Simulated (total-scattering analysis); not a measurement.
# Heating the corundum-type solid solution (Fe₀.₃₉,Al₀.₃₃,Cr₀.₂₈)₂O₃: energy and volume

720 atoms of the corundum-type solid solution (Fe₀.₃₉,Al₀.₃₃,Cr₀.₂₈)₂O₃ were heated step by step at zero pressure. The method: classical molecular dynamics, Morse and Coulomb pair potential with partial charges (Pedone, Malavasi, Menziani, Cormack and Segre, J. Phys. Chem. B 110, 11780 (2006)). Each point is an average over 5.2 ps; the energy holds the mean potential energy and 3/2 kT of motion. The run at 2530 K is left out, neither a sound crystal nor a full liquid.

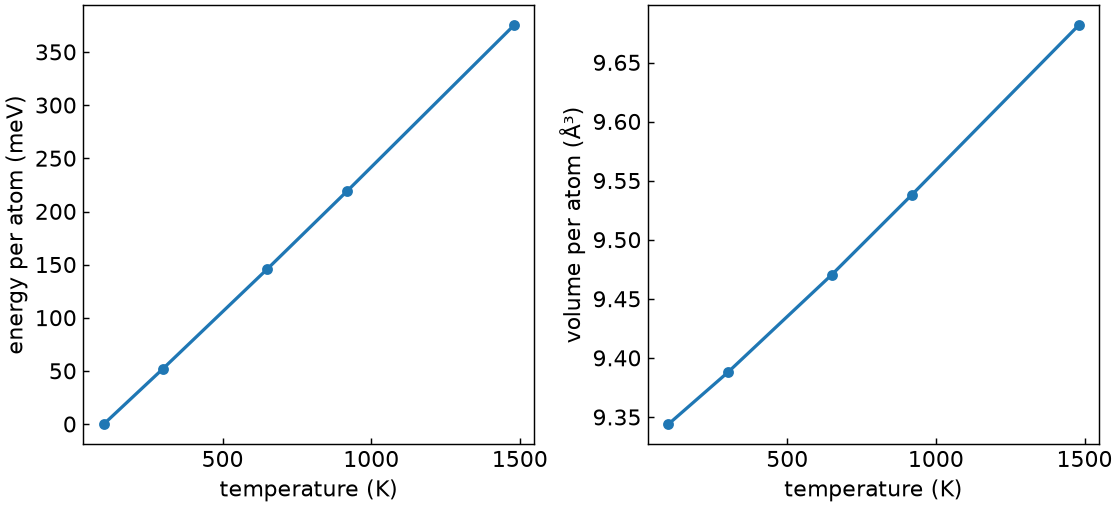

In the crystal the energy rises in a nearly straight line. Up to 650 K its slope is 3.08 k per atom (k is Boltzmann's constant). Classical mechanics gives 3 k for atoms on harmonic springs, half in motion and half in the springs: the rule of Dulong and Petit. Quantum effects, which this run leaves out, would lower it at low temperature. The volume per atom grows with it. A straight line up to 650 K means a linear expansion coefficient of 8.2 × 10⁻⁶ per K (a third of the relative slope of the volume). That is this potential's value, not a measured one. None of the runs shown melted in its few picoseconds. A small perfect crystal without a surface can be heated well beyond its melting point before it melts.

| T (K) | state | energy from the first point (meV/atom) | volume (Å³/atom) |
| --- | --- | --- | --- |
| 100 | crystal | 0.0 | 9.344 |
| 300 | crystal | 52.4 | 9.388 |
| 650 | crystal | 145.9 | 9.471 |
| 920 | crystal | 219.6 | 9.538 |
| 1480 | crystal | 375.2 | 9.681 |

Values given without a source come from calculations.

Measured cost: 3.6 min on 1 thread of Intel Xeon Platinum 8488C (Sapphire Rapids), shared host (LAMMPS, dynamics of 58027 steps in all, Al94Cr81Fe113O432, 720 atoms).
